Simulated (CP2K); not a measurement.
# C2H8Si (dimethylsilane): wB97X/def2-SVP

What is the energy change on altering one bond length of C2H8Si (dimethylsilane) at wB97X/def2-SVP? 

The calculation is run with CP2K 2026.2.

1 further run of the same task is left out (set aside as unsound or not needed).

**Experimental background.**

From NIST CCCBDB, for the gas: dipole moment 0.75 D.

The results are compared with them further down.

## 1. Starting point

The species is C2H8Si (11 atoms), meant as a singlet with charge 0. As SMILES, `C[SiH2]C`. The shape is that of a PBE0-D4/def2-TZVP optimisation.

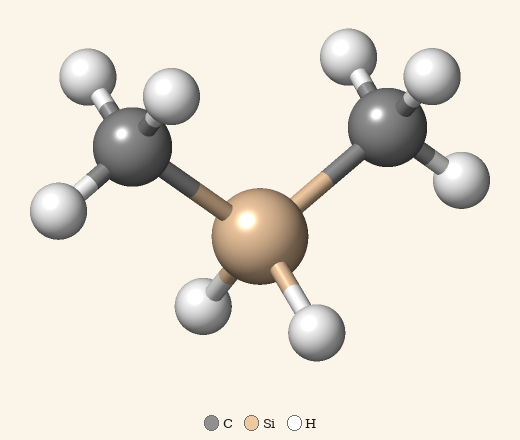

The structure, seen from a chosen angle (carbon grey, silicon light orange, hydrogen white).

## 2. A single-point energy at wB97X/def2-SVP

qs.inp

```
&GLOBAL
 PROJECT qs
 RUN_TYPE ENERGY
 PRINT_LEVEL MEDIUM
&END GLOBAL
&FORCE_EVAL
 METHOD QS
 &DFT
  BASIS_SET_FILE_NAME ./def2_svp.basis
  POTENTIAL_FILE_NAME POTENTIAL
  &QS
   METHOD GAPW
   EPS_DEFAULT 1.0E-10
  &END QS
  &MGRID
   CUTOFF 280
   REL_CUTOFF 50
   NGRIDS 4
  &END MGRID
  &POISSON
   PERIODIC NONE
   POISSON_SOLVER MULTIPOLE
  &END POISSON
  &SCF
   SCF_GUESS ATOMIC
   EPS_SCF 1.0E-07
   MAX_SCF 150
   ADDED_MOS 10
   &DIAGONALIZATION
    ALGORITHM STANDARD
   &END DIAGONALIZATION
   &MIXING
    METHOD DIRECT_P_MIXING
    ALPHA 0.4
   &END MIXING
  &END SCF
  &XC
   &XC_FUNCTIONAL
    &HYB_GGA_XC_WB97X
    &END HYB_GGA_XC_WB97X
   &END XC_FUNCTIONAL
   &HF
    FRACTION 1.0
    &SCREENING
     EPS_SCHWARZ 1.0E-10
    &END SCREENING
    &INTERACTION_POTENTIAL
     POTENTIAL_TYPE MIX_CL
     SCALE_COULOMB 0.157706
     SCALE_LONGRANGE 0.842294
     OMEGA 0.3
    &END INTERACTION_POTENTIAL
    &MEMORY
     MAX_MEMORY 1050
    &END MEMORY
   &END HF
  &END XC
  &PRINT
   &MOMENTS
    PERIODIC F
    REFERENCE COM
    MAX_MOMENT 1
   &END MOMENTS
   &MO ON
    ENERGIES T
    OCCUPATION_NUMBERS T
    NDIGITS 6
    &EACH
     QS_SCF 0
    &END EACH
    ADD_LAST NUMERIC
   &END MO
   &LOWDIN ON
   &END LOWDIN
   &HIRSHFELD OFF
   &END HIRSHFELD
  &END PRINT
 &END DFT
 &SUBSYS
  &CELL
   ABC 11.1 10.2 10
   PERIODIC NONE
  &END CELL
  &COORD
   C     -1.050200     0.967200    -0.661200
   Si    -0.309200    -0.653200    -0.087600
   C      1.346600    -0.392300     0.745700
   H     -2.015800     0.806900    -1.146100
   H     -0.391700     1.464600    -1.377800
   H     -1.204900     1.644900     0.182100
   H     -0.139900    -1.564200    -1.256100
   H     -1.245100    -1.319300     0.863300
   H      2.058200     0.075200     0.060400
   H      1.772600    -1.342000     1.077400
   H      1.244800     0.255200     1.620300
  &END COORD
  &TOPOLOGY
   &CENTER_COORDINATES
   &END CENTER_COORDINATES
  &END TOPOLOGY
  &KIND C
   BASIS_SET def2-SVP
   POTENTIAL ALL
   LEBEDEV_GRID 194
   RADIAL_GRID 100
  &END KIND
  &KIND Si
   BASIS_SET def2-SVP
   POTENTIAL ALL
   LEBEDEV_GRID 194
   RADIAL_GRID 100
  &END KIND
  &KIND H
   BASIS_SET def2-SVP
   POTENTIAL ALL
   LEBEDEV_GRID 194
   RADIAL_GRID 100
  &END KIND
 &END SUBSYS
&END FORCE_EVAL
```

Run with:

```sh
$ OMP_NUM_THREADS=1 cp2k.psmp -i qs.inp -o qs.out
```

The program printed:

```text
CP2K| version string:                                       CP2K version 2026.2
[...]
 GLOBAL| Method name                                                        CP2K
[...]
 GLOBAL| Run type                                                         ENERGY
[...]
 DFT| Spin restricted Kohn-Sham (RKS) calculation                            RKS
 DFT| Multiplicity                                                             1
[...]
 DFT| Charge                                                                   0
[...]
 FUNCTIONAL| HYB_GGA_XC_WB97X:
[...]
 QS| Method:                                                                GAPW
[...]
 QS| Density cutoff [a.u.]:                                                140.0
[...]
 QS| Relative density cutoff [a.u.]:                                        25.0
[...]
                             - Atoms:                                         11
[...]
                             - Spherical basis functions:                     86
[...]
 Number of electrons:                                                         34
[...]
     1 P_Mix/Diag. 0.40E+00    4.0     0.56722584      -370.9357047631 -3.71E+02
[...]
    15 DIIS/Diag.  0.25E-07    1.3     0.00000003      -370.3548113469  2.84E-13
  *** SCF run converged in    15 steps ***
[...]
  Overlap energy of the core charge distribution:               0.00000497276406
  Self energy of the core charge distribution:               -195.16969215378512
  Core Hamiltonian energy:                                   -172.35681722076765
  Hartree energy:                                              54.00662372798897
  Exchange-correlation energy:                                 -6.28405474109066
  Hartree-Fock Exchange energy:                                -9.77688806479352
[...]
                     Mulliken Population Analysis
 #  Atom  Element  Kind  Atomic population                           Net charge
       1     C        1          6.304723                             -0.304723
       2     Si       2         13.550258                              0.449742
       3     C        1          6.304704                             -0.304704
       4     H        3          0.936508                              0.063492
       5     H        3          0.941458                              0.058542
       6     H        3          0.941322                              0.058678
       7     H        3          1.100837                             -0.100837
       8     H        3          1.100803                             -0.100803
       9     H        3          0.941495                              0.058505
      10     H        3          0.936474                              0.063526
      11     H        3          0.941417                              0.058583
 # Total charge                             34.000000                  0.000000
[...]
  Dipole moment [Debye]
    X=  0.3410072E+00 Y=  0.7044376E+00 Z=  0.9662701E-01  Total=      0.7885778
 ENERGY| Total FORCE_EVAL ( QS ) energy [hartree]           -370.354811346926226
[...]
```

Run time: 23 s. Hardware: 1 thread of Arm Neoverse V1, shared host; peak memory 0.69 GiB.

## 3. The distorted shape at the same level

run.inp

```
&FORCE_EVAL
    METHOD QS
    &DFT
        BASIS_SET_FILE_NAME ./def2_svp.basis
        POTENTIAL_FILE_NAME POTENTIAL
        &QS
            METHOD GAPW
            EPS_DEFAULT 1.0E-10
        &END QS
        &MGRID
            CUTOFF 280
            REL_CUTOFF 50
            NGRIDS 4
        &END MGRID
        # cluster boundary conditions
        &POISSON
            PERIODIC NONE
            POISSON_SOLVER MULTIPOLE
        &END POISSON
        # self-consistent field
        &SCF
            SCF_GUESS ATOMIC
            EPS_SCF 1.0E-07
            MAX_SCF 100
            ADDED_MOS 3
            &DIAGONALIZATION
                ALGORITHM STANDARD
            &END DIAGONALIZATION
            &MIXING
                METHOD DIRECT_P_MIXING
                ALPHA 0.4
            &END MIXING
        &END SCF
        # functional
        &XC
            &XC_FUNCTIONAL
                &HYB_GGA_XC_WB97X
                &END HYB_GGA_XC_WB97X
            &END XC_FUNCTIONAL
            # exact exchange
            &HF
                FRACTION 1.0
                &SCREENING
                    EPS_SCHWARZ 1.0E-10
                &END SCREENING
                &INTERACTION_POTENTIAL
                    POTENTIAL_TYPE MIX_CL
                    SCALE_COULOMB 0.157706
                    SCALE_LONGRANGE 0.842294
                    OMEGA 0.3
                &END INTERACTION_POTENTIAL
                &MEMORY
                    MAX_MEMORY 1050
                &END MEMORY
            &END HF
        &END XC
        # extra output
        &PRINT
            &MOMENTS
                PERIODIC F
                REFERENCE COM
                MAX_MOMENT 1
            &END MOMENTS
            &MO ON
                ENERGIES T
                OCCUPATION_NUMBERS T
                NDIGITS 6
                &EACH
                    QS_SCF 0
                &END EACH
                ADD_LAST NUMERIC
            &END MO
            &LOWDIN ON
            &END LOWDIN
            &HIRSHFELD OFF
            &END HIRSHFELD
            &MO_MOLDEN ON
                NDIGITS 8
            &END MO_MOLDEN
        &END PRINT
    &END DFT
    # atoms, cell and kinds
    &SUBSYS
        # box in angstrom
        &CELL
            ABC 11.1 10.8 10
            PERIODIC NONE
        &END CELL
        &COORD
            C      4.478600     6.055760     4.217550
            Si     5.219600     4.435360     4.791150
            C      6.875400     4.696260     5.624450
            H      3.513000     5.895460     3.732650
            H      5.137100     6.553160     3.500950
            H      4.200135     7.275640     5.735517
            H      5.388900     3.524360     3.622650
            H      4.283700     3.769260     5.742050
            H      7.587000     5.163760     4.939150
            H      7.301400     3.746560     5.956150
            H      6.773600     5.343760     6.499050
        &END COORD
        &KIND C
            BASIS_SET def2-SVP
            POTENTIAL ALL
            LEBEDEV_GRID 194
            RADIAL_GRID 100
        &END KIND
        &KIND Si
            BASIS_SET def2-SVP
            POTENTIAL ALL
            LEBEDEV_GRID 194
            RADIAL_GRID 100
        &END KIND
        &KIND H
            BASIS_SET def2-SVP
            POTENTIAL ALL
            LEBEDEV_GRID 194
            RADIAL_GRID 100
        &END KIND
    &END SUBSYS
&END FORCE_EVAL

&GLOBAL
    PROJECT run
    RUN_TYPE ENERGY
    PRINT_LEVEL MEDIUM
&END GLOBAL
```

Run with:

```sh
$ OMP_NUM_THREADS=1 cp2k.psmp -i run.inp -o run.out
```

The program printed, shortened:

```text
CP2K| version string:                                       CP2K version 2026.2
[...]
 GLOBAL| Method name                                                        CP2K
[...]
 GLOBAL| Run type                                                         ENERGY
[...]
 DFT| Spin restricted Kohn-Sham (RKS) calculation                            RKS
 DFT| Multiplicity                                                             1
[...]
 DFT| Charge                                                                   0
[...]
 FUNCTIONAL| HYB_GGA_XC_WB97X:
[...]
 QS| Method:                                                                GAPW
[...]
 QS| Density cutoff [a.u.]:                                                140.0
[...]
 QS| Relative density cutoff [a.u.]:                                        25.0
[...]
                             - Atoms:                                         11
[...]
                             - Spherical basis functions:                     86
[...]
 Number of electrons:                                                         34
[...]
     1 P_Mix/Diag. 0.40E+00    4.1     0.55718402      -370.6029655976 -3.71E+02
[...]
    16 DIIS/Diag.  0.55E-07    1.4     0.00000003      -370.2229313803 -5.68E-14
  *** SCF run converged in    16 steps ***
[...]
  Overlap energy of the core charge distribution:               0.00000415794994
  Self energy of the core charge distribution:               -195.16969215378512
  Core Hamiltonian energy:                                   -172.71877391697453
  Hartree energy:                                              54.34173371092562
  Exchange-correlation energy:                                 -6.15338533049313
  Hartree-Fock Exchange energy:                                -9.72286829117901
[...]
                     Mulliken Population Analysis
 #  Atom  Element  Kind  Atomic population                           Net charge
       1     C        1          6.299189                             -0.299189
       2     Si       2         13.550092                              0.449908
       3     C        1          6.299879                             -0.299879
       4     H        3          0.917207                              0.082793
[...]
  Dipole moment [Debye]
    X=  0.5485531E+00 Y= -0.1441711E-01 Z= -0.5280045E+00  Total=      0.7615164
 ENERGY| Total FORCE_EVAL ( QS ) energy [hartree]           -370.222931380309717
[...]
```

Wall time 26 s (1 thread of Arm Neoverse V1, shared host); peak memory 0.75 GiB.

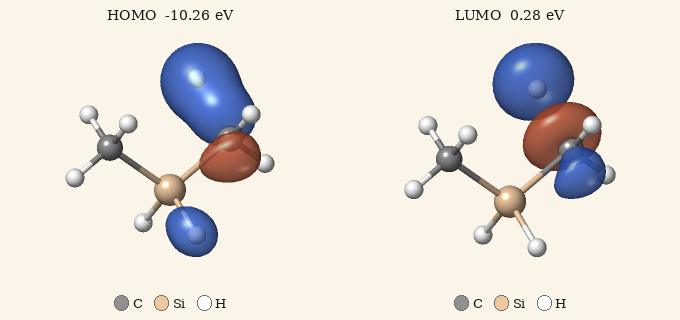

Frontier orbitals of this run, surfaces at ±0.2 Å^-3/2.

## 4. Outcome

Level: wB97X/def2-SVP.

| quantity | value |
| --- | --- |
| first shape: total energy | -370.35481 Eh |
| first shape: dipole moment | 0.79 D |
| first shape: HOMO energy | -11.24 eV |
| first shape: LUMO energy | 3.65 eV |
| first shape: HOMO–LUMO gap | 14.90 eV |
| distorted shape: total energy | -370.22293 Eh |
| distorted shape: dipole moment | 0.76 D |
| distorted shape: HOMO energy | -10.26 eV |
| distorted shape: LUMO energy | 0.28 eV |
| distorted shape: HOMO–LUMO gap | 10.54 eV |
| energy change with the C1–H6 bond stretched from 1.093 to 1.967 Å | 3.589 eV |

In words: With the C1–H6 bond stretched from 1.093 to 1.967 Å the energy rises by 3.59 eV (83 kcal/mol). The first shape isn't relaxed at this level, so the change isn't measured from a minimum. A restricted reference can't describe the breaking bond well at this length. Experiment gives 0.75 D for the dipole moment (NIST CCCBDB), so the computed value is 0.04 D (5 %) too high.
